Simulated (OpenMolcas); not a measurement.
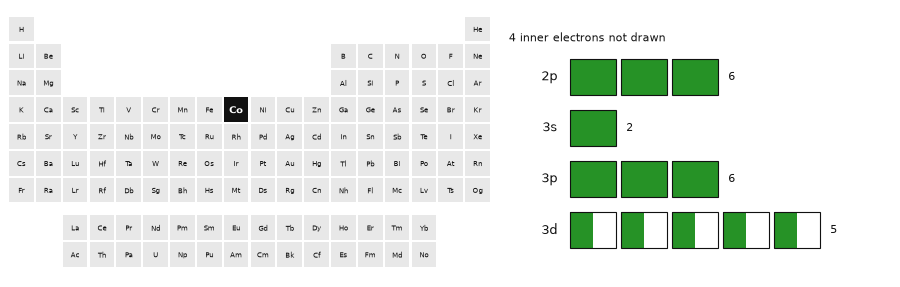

Left, the place of cobalt in the periodic table; right, the outer shells of the leading configuration of the lowest level: a box for each of the 2l + 1 orbitals, shaded by the share of the shell that is filled, with the electron count at the right.

# Multiconfigurational calculation: Co⁴⁺ (part 1 of 2)

- system: Co⁴⁺, among 6 point charges of −2.2 e at 1.92 Å, octahedron (Oh), whose field is part of the energies.
- method: state-averaged CASSCF, active space 5 electrons in the shell 3d, basis ANO-RCC-VDZP, DKH2 scalar Hamiltonian, spin-orbit coupling by RASSI with atomic mean-field integrals (OpenMolcas)

### Output (extracts)
```
--- SEWARD ---
Basis set label: CO.ANO-RCC...5S4P2D1F.

      Electronic valence basis set:
      ------------------
      Associated Effective Charge  27.000000 au
      Associated Actual Charge     27.000000 au
      Nuclear Model: Point charge

      Shell  nPrim  nBasis  Cartesian Spherical Contaminant
         s      21       5        X
         p      15       4        X
         d      10       2                 X
         f       6       1                 X
                  Relativistic Douglas-Kroll-Hess integrals:
                    - DKH order of Hamiltonian: 2
                    - DKH order of Properties : 0
                  Atomic mean-field integrals
--- RASSCF ---
Wave function specifications:
      -----------------------------

      Number of closed shell electrons          18
      Number of electrons in active shells       5
      Max number of holes in RAS1 space          0
      Max nr of electrons in RAS3 space          0
      Number of inactive orbitals                9
      Number of active orbitals                  5
      Number of secondary orbitals              20
      Spin quantum number                      2.5
      State symmetry                             1
Orbital specifications:
      -----------------------

      Symmetry species                           1   2
                                                ag  au
      Frozen orbitals                            0   0
      Inactive orbitals                          3   6
      Active orbitals                            5   0
      RAS1 orbitals                              0   0
      RAS2 orbitals                              5   0
      RAS3 orbitals                              0   0
      Secondary orbitals                         7  13
      Deleted orbitals                           0   0
      Number of basis functions                 15  19
      Number of CSFs                             1
      Number of root(s) required                 1
      Iter CI   SX   CI       RASSCF       Energy    max ROT     max BLB   max BLB  Level Ln srch  Step   QN
          iter iter root      energy       change     param      element    value   shift minimum  type update
 Nr of preliminary CI iterations:   1
      Total energies have been shifted. Add                -1000.00 au
        1   1    6    1  -401.82841354    0.00E+00  -2.27E-01*   6  12 2 -7.19E-01*  0.00   0.00    SX    NO
        2   1    5    1  -402.55976440   -7.31E-01*  2.61E-02    6  12 2  3.24E-01*  0.46   0.00    SX    NO
        3   1    4    1  -402.58793744   -2.82E-02* -1.45E-02    6  13 1  3.27E-02*  0.35   0.00    SX    NO
        4   1    4    1  -402.58976177   -1.82E-03*  3.09E-03    4  10 2  2.20E-02*  0.39   0.00    SX    NO
        5   1    4    1  -402.58993330   -1.72E-04* -9.93E-04    6  12 2 -4.45E-03*  0.38   0.77    QN   YES
        6   1    4    1  -402.58995149   -1.82E-05* -6.22E-05    4  10 2  2.56E-04*  0.38   1.02    QN   YES
        7   1    3    1  -402.58995156   -7.33E-08* -9.22E-06    6  12 2  5.65E-05   0.38   1.18    QN   YES
        8   1    2    1  -402.58995156   -1.98E-09  -2.82E-07    6   9 2 -1.12E-06   0.38   1.01    QN   YES
      Convergence after  8 iterations
        9   1    2    1  -402.58995156   -2.73E-12  -2.82E-07    6  12 2 -1.52E-07   0.38   1.01    QN   YES
      Natural orbitals and occupation numbers for root  1
      sym 1:   1.000000   1.000000   1.000000   1.000000   1.000000
::    RASSCF root number  1 Total energy:  -1402.58995156
--- RASSCF ---
Wave function specifications:
      -----------------------------

      Number of closed shell electrons          18
      Number of electrons in active shells       5
      Max number of holes in RAS1 space          0
      Max nr of electrons in RAS3 space          0
      Number of inactive orbitals                9
      Number of active orbitals                  5
      Number of secondary orbitals              20
      Spin quantum number                      1.5
      State symmetry                             1
Orbital specifications:
      -----------------------

      Symmetry species                           1   2
                                                ag  au
      Frozen orbitals                            0   0
      Inactive orbitals                          3   6
      Active orbitals                            5   0
      RAS1 orbitals                              0   0
      RAS2 orbitals                              5   0
      RAS3 orbitals                              0   0
      Secondary orbitals                         7  13
      Deleted orbitals                           0   0
      Number of basis functions                 15  19
      Number of CSFs                            24
      Number of root(s) required                24
      Iter CI   SX   CI       RASSCF       Energy    max ROT     max BLB   max BLB  Level Ln srch  Step   QN
          iter iter root      energy       change     param      element    value   shift minimum  type update
 Nr of preliminary CI iterations:   1
      Total energies have been shifted. Add                -1000.00 au
        1   1    3    0  -402.34449375    0.00E+00   1.20E-02    4  11 1 -2.52E-02*  0.38   0.00    SX    NO
        2   1    4    0  -402.34577169   -1.28E-03* -1.45E-03    4  10 2 -1.73E-02*  0.35   0.00    SX    NO
        3   1    4    0  -402.34586019   -8.85E-05* -9.81E-04    4  10 2  2.30E-03*  0.36   0.00    SX    NO
        4   1    4    0  -402.34586807   -7.89E-06*  2.20E-04    4  10 2 -1.42E-03*  0.36   0.00    SX    NO
        5   1    4    0  -402.34586886   -7.83E-07* -7.04E-05    4  10 2  3.39E-04*  0.36   0.76    QN   YES
        6   1    3    0  -402.34586895   -9.20E-08*  3.77E-06    4  10 2 -1.47E-05   0.36   1.01    QN   YES
        7   1    2    0  -402.34586895   -2.53E-10  -6.53E-07    4  10 2 -3.43E-06   0.36   1.22    QN   YES
      Convergence after  7 iterations
        8   1    2    0  -402.34586895   -9.32E-12  -6.53E-07    4  10 2  3.67E-08   0.36   1.22    QN   YES
      Natural orbitals and occupation numbers for root  1
      sym 1:   1.005011   1.581449   0.418076   1.007608   0.987856
      Natural orbitals and occupation numbers for root  2
      sym 1:   1.437535   1.016725   0.850570   1.149963   0.545207
      Natural orbitals and occupation numbers for root  3
      sym 1:   1.149709   0.544993   1.016820   1.437693   0.850785
::    RASSCF root number  1 Total energy:  -1402.40131424
::    RASSCF root number  2 Total energy:  -1402.40131424
::    RASSCF root number  3 Total energy:  -1402.40131424
::    RASSCF root number  4 Total energy:  -1402.39811692
::    RASSCF root number  5 Total energy:  -1402.39811692
::    RASSCF root number  6 Total energy:  -1402.39811692
::    RASSCF root number  7 Total energy:  -1402.39719356
::    RASSCF root number  8 Total energy:  -1402.39719356
::    RASSCF root number  9 Total energy:  -1402.39686028
::    RASSCF root number 10 Total energy:  -1402.36320461
::    RASSCF root number 11 Total energy:  -1402.36320461
::    RASSCF root number 12 Total energy:  -1402.36320461
::    RASSCF root number 13 Total energy:  -1402.35203753
::    RASSCF root number 14 Total energy:  -1402.35203753
::    RASSCF root number 15 Total energy:  -1402.35203753
::    RASSCF root number 16 Total energy:  -1402.35008808
::    RASSCF root number 17 Total energy:  -1402.35008808
::    RASSCF root number 18 Total energy:  -1402.26841130
::    RASSCF root number 19 Total energy:  -1402.26841130
::    RASSCF root number 20 Total energy:  -1402.26841130
::    RASSCF root number 21 Total energy:  -1402.26515003
::    RASSCF root number 22 Total energy:  -1402.26515003
::    RASSCF root number 23 Total energy:  -1402.26515003
::    RASSCF root number 24 Total energy:  -1402.26472735
--- RASSCF ---
Wave function specifications:
      -----------------------------

      Number of closed shell electrons          18
      Number of electrons in active shells       5
      Max number of holes in RAS1 space          0
      Max nr of electrons in RAS3 space          0
      Number of inactive orbitals                9
      Number of active orbitals                  5
      Number of secondary orbitals              20
      Spin quantum number                      0.5
      State symmetry                             1
Orbital specifications:
      -----------------------

      Symmetry species                           1   2
                                                ag  au
      Frozen orbitals                            0   0
      Inactive orbitals                          3   6
      Active orbitals                            5   0
      RAS1 orbitals                              0   0
      RAS2 orbitals                              5   0
      RAS3 orbitals                              0   0
      Secondary orbitals                         7  13
      Deleted orbitals                           0   0
      Number of basis functions                 15  19
      Number of CSFs                            75
      Number of root(s) required                75
      Iter CI   SX   CI       RASSCF       Energy    max ROT     max BLB   max BLB  Level Ln srch  Step   QN
          iter iter root      energy       change     param      element    value   shift minimum  type update
 Nr of preliminary CI iterations:   1
      Total energies have been shifted. Add                -1000.00 au
        1   1    3    0  -402.20025081    0.00E+00   7.08E-03    7  14 1 -1.48E-02*  0.36   0.00    SX    NO
        2   1    4    0  -402.20071799   -4.67E-04*  9.26E-04    4  10 2 -1.07E-02*  0.34   0.00    SX    NO
        3   1    4    0  -402.20075177   -3.38E-05* -6.02E-04    4  10 2  1.52E-03*  0.35   0.00    SX    NO
        4   1    4    0  -402.20075492   -3.15E-06* -1.43E-04    4  10 2 -9.10E-04*  0.34   0.00    SX    NO
        5   1    4    0  -402.20075525   -3.28E-07* -4.50E-05    4  10 2  2.28E-04*  0.34   0.76    QN   YES
        6   1    3    0  -402.20075529   -4.05E-08*  2.12E-06    4  10 2 -9.17E-06   0.34   1.01    QN   YES
        7   1    2    0  -402.20075529   -9.19E-11  -3.79E-07    4  10 2 -2.12E-06   0.34   1.23    QN   YES
      Convergence after  7 iterations
        8   1    2    0  -402.20075529   -5.46E-12  -3.79E-07    4  10 2  2.28E-08   0.34   1.23    QN   YES
      Natural orbitals and occupation numbers for root  1
      sym 1:   0.633964   1.371723   1.377154   1.049604   0.567555
      Natural orbitals and occupation numbers for root  2
      sym 1:   0.566262   1.365747   1.056789   1.372116   0.639086
      Natural orbitals and occupation numbers for root  3
      sym 1:   0.641246   1.059509   1.364821   1.368787   0.565637
::    RASSCF root number  1 Total energy:  -1402.32024198
::    RASSCF root number  2 Total energy:  -1402.32024198
::    RASSCF root number  3 Total energy:  -1402.32024198
::    RASSCF root number  4 Total energy:  -1402.31866260
::    RASSCF root number  5 Total energy:  -1402.31764377
::    RASSCF root number  6 Total energy:  -1402.31764377
::    RASSCF root number  7 Total energy:  -1402.31764377
::    RASSCF root number  8 Total energy:  -1402.31720200
::    RASSCF root number  9 Total energy:  -1402.31720200
::    RASSCF root number 10 Total energy:  -1402.31720200
::    RASSCF root number 11 Total energy:  -1402.31645489
::    RASSCF root number 12 Total energy:  -1402.31645489
::    RASSCF root number 13 Total energy:  -1402.31505290
::    RASSCF root number 14 Total energy:  -1402.28743743
::    RASSCF root number 15 Total energy:  -1402.28743743
::    RASSCF root number 16 Total energy:  -1402.28743743
::    RASSCF root number 17 Total energy:  -1402.28082428
::    RASSCF root number 18 Total energy:  -1402.28082428
::    RASSCF root number 19 Total energy:  -1402.27303407
::    RASSCF root number 20 Total energy:  -1402.27303407
::    RASSCF root number 21 Total energy:  -1402.27303407
::    RASSCF root number 22 Total energy:  -1402.27050589
::    RASSCF root number 23 Total energy:  -1402.26719593
::    RASSCF root number 24 Total energy:  -1402.26719593
::    RASSCF root number 25 Total energy:  -1402.26719593
::    RASSCF root number 26 Total energy:  -1402.25430508
::    RASSCF root number 27 Total energy:  -1402.25430508
::    RASSCF root number 28 Total energy:  -1402.25430508
::    RASSCF root number 29 Total energy:  -1402.25256204
::    RASSCF root number 30 Total energy:  -1402.25256204
```

(Continued in part 2.) Outcome of the run: converged.

Cost: the OpenMolcas run behind this took 26 s of wall time on one thread of AMD EPYC 9R14 (Zen 4). The command was `OMP_NUM_THREADS=1 MOLCAS_MEM=1689 MOLCAS_PROJECT=a pymolcas a.inp > a.log`. The host was shared with other jobs, which can slow a run.
